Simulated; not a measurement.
Molecular dynamics of CH$_{6}$BFOSi (part 1 of 2)

CH$_{6}$BFOSi, SMILES O[SiH2]CBF, computed with RKS r2SCAN/def2-SVP.

The geometry comes from this level: PBE0-D4/def2-TZVP. Figures and captions count atoms from 1; the log counts them from 0 in places.

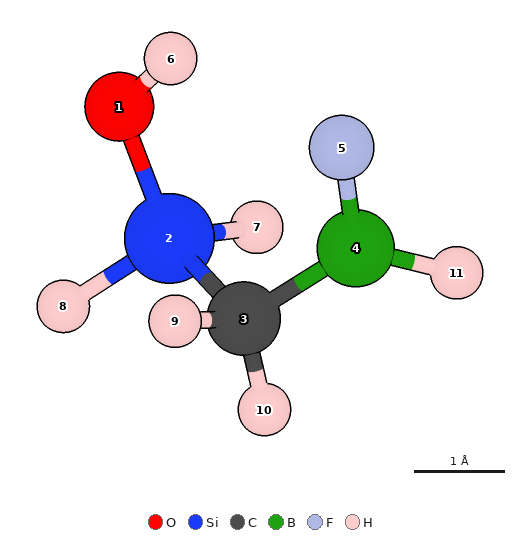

*The starting structure (ball-and-stick view, seen at a tilt; atoms are numbered from 1 in the order of the input).*

## Key numbers

- outcome: finished
- mean temperature over the second half: 180 K
- trajectory: 50 steps, 25 fs
- ensemble: nve
- temperature in the input: 300 K
- time step: 0.5 fs
- potential energy (last step): −14443.5975 eV
- SCF solution under orbital rotations (last step): stable
- largest force (length of the vector) (last step): 1.394 eV/Å
- dipole moment (last step): 1.10 D
- hardware: 4 threads of Intel Xeon, 15 GiB of memory available, shared host
- wall time: 53 s (CPU time 3.3 min)
- peak memory: 0.44 GiB

So short a trajectory is not equilibrated.

## Input file
```yaml
crystal:
  periodic: [false, false, false]
  atoms:
    - {symbol: O, position_ang: [-1.910946, -0.181874, 0.740219]}
    - {symbol: Si, position_ang: [-0.450061, -0.934867, 0.680180]}
    - {symbol: C, position_ang: [0.908601, 0.296156, 0.239496]}
    - {symbol: B, position_ang: [0.669949, 0.826696, -1.184652]}
    - {symbol: F, position_ang: [-0.296981, 1.727795, -1.382527]}
    - {symbol: H, position_ang: [-2.122318, 0.440093, 0.041657]}
    - {symbol: H, position_ang: [-0.443872, -2.041171, -0.317009]}
    - {symbol: H, position_ang: [-0.219982, -1.497492, 2.031184]}
    - {symbol: H, position_ang: [0.824002, 1.083787, 0.996477]}
    - {symbol: H, position_ang: [1.867073, -0.219457, 0.342946]}
    - {symbol: H, position_ang: [1.239934, 0.443434, -2.167471]}
basis:
  gaussian: {orbitals: def2-SVP}
hamiltonian: {xc: {name: r2SCAN}}
md: {timestep: 0.5 fs, n_steps: 50, ensemble: nve, temperature: 300, initial_velocities: maxwell_boltzmann, seed: 931}
```

Launched with:
```bash
dft run in.yaml --threads 4 --pin off --events-out ev --progress --plain --max-ram 10444MiB
```

## Log
```
Functional definition: r2SCAN
  name "r2SCAN"
  cite "Furness, Kaplan, Ning, Perdew & Sun, J. Phys. Chem. Lett. 11, 8208 (2020) doi:10.1021/acs.jpclett.0c02405"
  cite "Furness, Kaplan, Ning, Perdew & Sun, J. Phys. Chem. Lett. 11, 9248 (2020) doi:10.1021/acs.jpclett.0c03077"
  parent r2scan
  parameter k0 = 0.174
  parameter k1 = 0.065
  parameter a1 = 4.9479
  exchange = r2scan_x(k0 = k0, k1 = k1, a1 = a1)
  correlation = r2scan_c
1147 factors; their error is unknown
mean field evaluation 1: about -14434.8674 eV, gradient 6.7e1 eV
mean field evaluation 2: about -14422.8588 eV, gradient 1.0e2 eV
mean field evaluation 4: about -14443.7629 eV, gradient 5.3e0 eV
mean field evaluation 8: about -14443.8350 eV, gradient 1.5e-1 eV
mean field evaluation 16: about -14443.7746 eV, gradient 6.5e-5 eV
mean field -14443.77459345 eV, -530.7989259671 hartree, gradient 2.3e-5 eV, S^2 0.000000; 0 other end points of the search recorded, 0 dependent functions left out
the calculation of the forces begins
reference -14443.77460370 eV, -530.7989263438 hartree; 24, 24 occupied and 80, 80 virtual orbitals, 1147 factors
md step     0: t =     0.00 fs  T =   300.0 K  F+E_penalty+E_count = -14443.77459345 eV  E_kin = 0.349002 eV  conserved = -14443.42559145 eV  (27 SCF iters)
these checks for a lower state are left out or cut short: starts, cluster_reference, orbital_swaps, neighbouring_geometries, increment
1147 factors; their error is unknown
mean field -14443.77552888 eV, -530.7989603435 hartree, gradient 1.3e-5 eV, S^2 0.000000; 0 other end points of the search recorded, 0 dependent functions left out
the calculation of the forces begins
reference -14443.77553915 eV, -530.7989607210 hartree; 24, 24 occupied and 80, 80 virtual orbitals, 1147 factors
md step     1: t =     0.50 fs  T =   300.8 K  F+E_penalty+E_count = -14443.77552888 eV  E_kin = 0.349920 eV  conserved = -14443.42560841 eV  (31 SCF iters)
[... from here on the SCF iterations and repeated set-up lines of each step are left out, up to the last step ...]
md step     2: t =     1.00 fs  T =   293.3 K  F+E_penalty+E_count = -14443.76662861 eV  E_kin = 0.341172 eV  conserved = -14443.42545685 eV  (31 SCF iters)
md step     3: t =     1.50 fs  T =   279.4 K  F+E_penalty+E_count = -14443.75019490 eV  E_kin = 0.324986 eV  conserved = -14443.42520934 eV  (31 SCF iters)
md step     4: t =     2.00 fs  T =   262.3 K  F+E_penalty+E_count = -14443.73007068 eV  E_kin = 0.305113 eV  conserved = -14443.42495765 eV  (31 SCF iters)
md step     5: t =     2.50 fs  T =   245.4 K  F+E_penalty+E_count = -14443.71020860 eV  E_kin = 0.285431 eV  conserved = -14443.42477790 eV  (31 SCF iters)
md step     6: t =     3.00 fs  T =   231.0 K  F+E_penalty+E_count = -14443.69346097 eV  E_kin = 0.268750 eV  conserved = -14443.42471092 eV  (31 SCF iters)
md step     7: t =     3.50 fs  T =   220.2 K  F+E_penalty+E_count = -14443.68089677 eV  E_kin = 0.256135 eV  conserved = -14443.42476187 eV  (30 SCF iters)
md step     8: t =     4.00 fs  T =   212.2 K  F+E_penalty+E_count = -14443.67171573 eV  E_kin = 0.246815 eV  conserved = -14443.42490109 eV  (31 SCF iters)
md step     9: t =     4.50 fs  T =   205.1 K  F+E_penalty+E_count = -14443.66372914 eV  E_kin = 0.238657 eV  conserved = -14443.42507187 eV  (31 SCF iters)
md step    10: t =     5.00 fs  T =   196.9 K  F+E_penalty+E_count = -14443.65427440 eV  E_kin = 0.229069 eV  conserved = -14443.42520494 eV  (31 SCF iters)
md step    11: t =     5.50 fs  T =   185.7 K  F+E_penalty+E_count = -14443.64130960 eV  E_kin = 0.216066 eV  conserved = -14443.42524364 eV  (30 SCF iters)
md step    12: t =     6.00 fs  T =   171.2 K  F+E_penalty+E_count = -14443.62428950 eV  E_kin = 0.199118 eV  conserved = -14443.42517123 eV  (31 SCF iters)
md step    13: t =     6.50 fs  T =   154.2 K  F+E_penalty+E_count = -14443.60440741 eV  E_kin = 0.179386 eV  conserved = -14443.42502096 eV  (31 SCF iters)
md step    14: t =     7.00 fs  T =   136.8 K  F+E_penalty+E_count = -14443.58406196 eV  E_kin = 0.159203 eV  conserved = -14443.42485889 eV  (31 SCF iters)
md step    15: t =     7.50 fs  T =   121.3 K  F+E_penalty+E_count = -14443.56584742 eV  E_kin = 0.141105 eV  conserved = -14443.42474204 eV  (31 SCF iters)
md step    16: t =     8.00 fs  T =   109.1 K  F+E_penalty+E_count = -14443.55164649 eV  E_kin = 0.126949 eV  conserved = -14443.42469771 eV  (31 SCF iters)
md step    17: t =     8.50 fs  T =   101.0 K  F+E_penalty+E_count = -14443.54218931 eV  E_kin = 0.117467 eV  conserved = -14443.42472206 eV  (29 SCF iters)
md step    18: t =     9.00 fs  T =    96.5 K  F+E_penalty+E_count = -14443.53709501 eV  E_kin = 0.112301 eV  conserved = -14443.42479393 eV  (31 SCF iters)
md step    19: t =     9.50 fs  T =    94.9 K  F+E_penalty+E_count = -14443.53522341 eV  E_kin = 0.110344 eV  conserved = -14443.42487930 eV  (31 SCF iters)
md step    20: t =    10.00 fs  T =    94.8 K  F+E_penalty+E_count = -14443.53521688 eV  E_kin = 0.110276 eV  conserved = -14443.42494095 eV  (31 SCF iters)
md step    21: t =    10.50 fs  T =    95.5 K  F+E_penalty+E_count = -14443.53607008 eV  E_kin = 0.111114 eV  conserved = -14443.42495583 eV  (31 SCF iters)
md step    22: t =    11.00 fs  T =    96.7 K  F+E_penalty+E_count = -14443.53747519 eV  E_kin = 0.112547 eV  conserved = -14443.42492799 eV  (31 SCF iters)
md step    23: t =    11.50 fs  T =    98.7 K  F+E_penalty+E_count = -14443.53975797 eV  E_kin = 0.114872 eV  conserved = -14443.42488603 eV  (31 SCF iters)
md step    24: t =    12.00 fs  T =   101.9 K  F+E_penalty+E_count = -14443.54346353 eV  E_kin = 0.118602 eV  conserved = -14443.42486186 eV  (31 SCF iters)
md step    25: t =    12.50 fs  T =   106.6 K  F+E_penalty+E_count = -14443.54889096 eV  E_kin = 0.124022 eV  conserved = -14443.42486858 eV  (31 SCF iters)
md step    26: t =    13.00 fs  T =   112.6 K  F+E_penalty+E_count = -14443.55590385 eV  E_kin = 0.131011 eV  conserved = -14443.42489308 eV  (31 SCF iters)
md step    27: t =    13.50 fs  T =   119.7 K  F+E_penalty+E_count = -14443.56414495 eV  E_kin = 0.139242 eV  conserved = -14443.42490327 eV  (31 SCF iters)
md step    28: t =    14.00 fs  T =   127.8 K  F+E_penalty+E_count = -14443.57349759 eV  E_kin = 0.148620 eV  conserved = -14443.42487759 eV  (31 SCF iters)
md step    29: t =    14.50 fs  T =   137.1 K  F+E_penalty+E_count = -14443.58437476 eV  E_kin = 0.159543 eV  conserved = -14443.42483156 eV  (31 SCF iters)
md step    30: t =    15.00 fs  T =   148.4 K  F+E_penalty+E_count = -14443.59745209 eV  E_kin = 0.172633 eV  conserved = -14443.42481896 eV  (31 SCF iters)
md step    31: t =    15.50 fs  T =   161.6 K  F+E_penalty+E_count = -14443.61285649 eV  E_kin = 0.187963 eV  conserved = -14443.42489391 eV  (31 SCF iters)
md step    32: t =    16.00 fs  T =   175.6 K  F+E_penalty+E_count = -14443.62938334 eV  E_kin = 0.204325 eV  conserved = -14443.42505820 eV  (31 SCF iters)
md step    33: t =    16.50 fs  T =   188.5 K  F+E_penalty+E_count = -14443.64450390 eV  E_kin = 0.219261 eV  conserved = -14443.42524306 eV  (31 SCF iters)
md step    34: t =    17.00 fs  T =   197.8 K  F+E_penalty+E_count = -14443.65541646 eV  E_kin = 0.230069 eV  conserved = -14443.42534748 eV  (31 SCF iters)
md step    35: t =    17.50 fs  T =   202.2 K  F+E_penalty+E_count = -14443.66056837 eV  E_kin = 0.235264 eV  conserved = -14443.42530459 eV  (31 SCF iters)
md step    36: t =    18.00 fs  T =   202.5 K  F+E_penalty+E_count = -14443.66066662 eV  E_kin = 0.235543 eV  conserved = -14443.42512354 eV  (29 SCF iters)
md step    37: t =    18.50 fs  T =   200.8 K  F+E_penalty+E_count = -14443.65851958 eV  E_kin = 0.233630 eV  conserved = -14443.42488939 eV  (31 SCF iters)
md step    38: t =    19.00 fs  T =   200.3 K  F+E_penalty+E_count = -14443.65774369 eV  E_kin = 0.233027 eV  conserved = -14443.42471671 eV  (31 SCF iters)
md step    39: t =    19.50 fs  T =   203.1 K  F+E_penalty+E_count = -14443.66101385 eV  E_kin = 0.236323 eV  conserved = -14443.42469078 eV  (31 SCF iters)
md step    40: t =    20.00 fs  T =   209.7 K  F+E_penalty+E_count = -14443.66875358 eV  E_kin = 0.243928 eV  conserved = -14443.42482597 eV  (31 SCF iters)
md step    41: t =    20.50 fs  T =   218.2 K  F+E_penalty+E_count = -14443.67889941 eV  E_kin = 0.253836 eV  conserved = -14443.42506382 eV  (31 SCF iters)
md step    42: t =    21.00 fs  T =   225.6 K  F+E_penalty+E_count = -14443.68777923 eV  E_kin = 0.262472 eV  conserved = -14443.42530698 eV  (31 SCF iters)
md step    43: t =    21.50 fs  T =   228.8 K  F+E_penalty+E_count = -14443.69160692 eV  E_kin = 0.266143 eV  conserved = -14443.42546352 eV  (31 SCF iters)
md step    44: t =    22.00 fs  T =   225.6 K  F+E_penalty+E_count = -14443.68792349 eV  E_kin = 0.262445 eV  conserved = -14443.42547896 eV  (31 SCF iters)
md step    45: t =    22.50 fs  T =   215.9 K  F+E_penalty+E_count = -14443.67647552 eV  E_kin = 0.251126 eV  conserved = -14443.42534995 eV  (31 SCF iters)
md step    46: t =    23.00 fs  T =   201.3 K  F+E_penalty+E_count = -14443.65927851 eV  E_kin = 0.234153 eV  conserved = -14443.42512521 eV  (31 SCF iters)
md step    47: t =    23.50 fs  T =   184.8 K  F+E_penalty+E_count = -14443.63984248 eV  E_kin = 0.214949 eV  conserved = -14443.42489308 eV  (31 SCF iters)
md step    48: t =    24.00 fs  T =   169.4 K  F+E_penalty+E_count = -14443.62180263 eV  E_kin = 0.197060 eV  conserved = -14443.42474309 eV  (31 SCF iters)
md step    49: t =    24.50 fs  T =   157.1 K  F+E_penalty+E_count = -14443.60753695 eV  E_kin = 0.182816 eV  conserved = -14443.42472049 eV  (31 SCF iters)
these checks for a lower state are left out or cut short: starts, cluster_reference, orbital_swaps, neighbouring_geometries, increment
1147 factors; their error is unknown
mean field -14443.59746035 eV, -530.7924164459 hartree, gradient 1.6e-5 eV, S^2 0.000000; 0 other end points of the search recorded, 0 dependent functions left out
the calculation of the forces begins
reference -14443.59747066 eV, -530.7924168248 hartree; 24, 24 occupied and 80, 80 virtual orbitals, 1147 factors
1147 factors; their error is unknown
mean field evaluation 416: about -14443.6551 eV, gradient 4.0e-1 eV
mean field -14443.59746035 eV, -530.7924164459 hartree, gradient 1.6e-5 eV, S^2 0.000000; 1 other end points of the search recorded, 0 dependent functions left out
the calculation of the forces begins
reference -14443.59747066 eV, -530.7924168248 hartree; 24, 24 occupied and 80, 80 virtual orbitals, 1147 factors
md step    50: t =    25.00 fs  T =   148.4 K  F+E_penalty+E_count = -14443.59746035 eV  E_kin = 0.172656 eV  conserved = -14443.42480410 eV  (29 SCF iters)
```

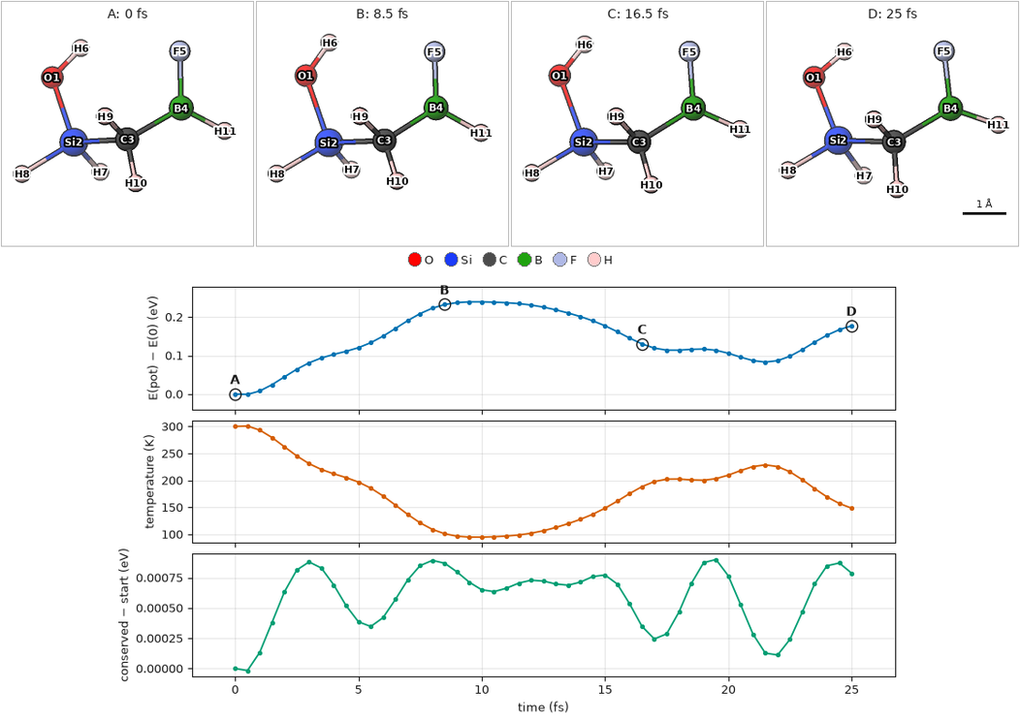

*Frames of the molecular dynamics (ball-and-stick, seen at a tilt) above the curves, on which the letters mark them.*

The trajectory kept here has 51 frames over 25 fs. The temperature starts at 300 K, ranges from 95 to 301 K and averages 180 K over the second half. The potential energy ends 0.177 eV above its first value. The conserved quantity stays within 0.00092 eV. After an unweighted best fit of the last frame on the first, the root-mean-square displacement is 0.15 Å, and H11 has moved furthest (0.28 Å).

```
Total energy: -14443.59747066 eV, -530.7924168248 hartree
Atom 0 at    -1.972706    -0.223591     0.787103 Å, force    -0.196020     0.079415     0.082225 eV/Å
Atom 1 at    -0.481460    -0.909977     0.683301 Å, force     1.294633    -0.500408    -0.127763 eV/Å
Atom 2 at     0.968071     0.259317     0.208449 Å, force     0.411378    -0.283533    -0.565915 eV/Å
Atom 3 at     0.770758     0.892283    -1.236508 Å, force    -0.732475    -0.000189     0.852211 eV/Å
Atom 4 at    -0.308982     1.711135    -1.374925 Å, force     0.546497    -0.405153     0.198261 eV/Å
Atom 5 at    -2.195503     0.252274    -0.009053 Å, force    -0.453016     0.465847    -0.515592 eV/Å
Atom 6 at    -0.388020    -2.101864    -0.258370 Å, force    -0.211533     0.358793     0.176789 eV/Å
Atom 7 at    -0.193891    -1.356790     2.050131 Å, force     0.058120    -0.250915     0.367339 eV/Å
Atom 8 at     0.948524     1.082323     0.947738 Å, force    -0.092651    -0.019554     0.046680 eV/Å
Atom 9 at     1.903570    -0.366617     0.417517 Å, force    -0.920952     0.730347    -0.514463 eV/Å
Atom 10 at     1.361735     0.718118    -2.268484 Å, force     0.296018    -0.174649     0.000227 eV/Å
Dipole moment:     0.199483     0.036723    -0.104367 e Å
```

## Trajectory as extended XYZ (Å, eV, eV/Å), 19 of the 51 frames kept, from step=0 to step=50
```
11
Properties=species:S:1:pos:R:3:forces:R:3 step=0 time_fs=0.0 energy=-14443.77459 temperature=300.0
O    -1.9109   -0.1819    0.7402   -0.4977   0.1648   0.2352
Si   -0.4501   -0.9349    0.6802    0.3654  -0.2656  -0.0283
C     0.9086    0.2962    0.2395   -0.0682  -0.0542  -0.0932
B     0.6699    0.8267   -1.1847   -0.0454   0.0033   0.1263
F    -0.2970    1.7278   -1.3825   -0.1638   0.1188  -0.0028
H    -2.1223    0.4401    0.0417   -0.0780   0.1957  -0.2320
H    -0.4439   -2.0412   -0.3170    0.0424  -0.1139  -0.0879
H    -0.2200   -1.4975    2.0312    0.0464  -0.0493   0.1008
H     0.8240    1.0838    0.9965   -0.0283   0.2293   0.1970
H     1.8671   -0.2195    0.3429    0.2864  -0.1383   0.0277
H     1.2399    0.4434   -2.1675    0.1409  -0.0906  -0.2427
11
Properties=species:S:1:pos:R:3:forces:R:3 step=3 time_fs=1.5 energy=-14443.75020 temperature=279.4
O    -1.9236   -0.1826    0.7413   -0.3584   0.6273  -0.3556
Si   -0.4465   -0.9353    0.6808   -0.0247  -0.0285   0.2452
C     0.9140    0.2972    0.2272    0.7650  -0.6932   0.3888
B     0.6704    0.8303   -1.1795    0.1146   0.0144  -0.1554
F    -0.2945    1.7248   -1.3811   -0.3231   0.2394  -0.0580
H    -2.1752    0.4540    0.0431    0.2776  -0.4815   0.4407
H    -0.4768   -2.0387   -0.3035    0.1103  -0.2541  -0.2074
H    -0.2182   -1.5017    2.0493    0.0130   0.0919  -0.1785
H     0.8183    1.0742    0.9909   -0.0185   0.3062   0.2550
H     1.9165   -0.2047    0.3249   -0.6671   0.2564  -0.0355
H     1.2666    0.4550   -2.1475    0.1114  -0.0782  -0.3393
```
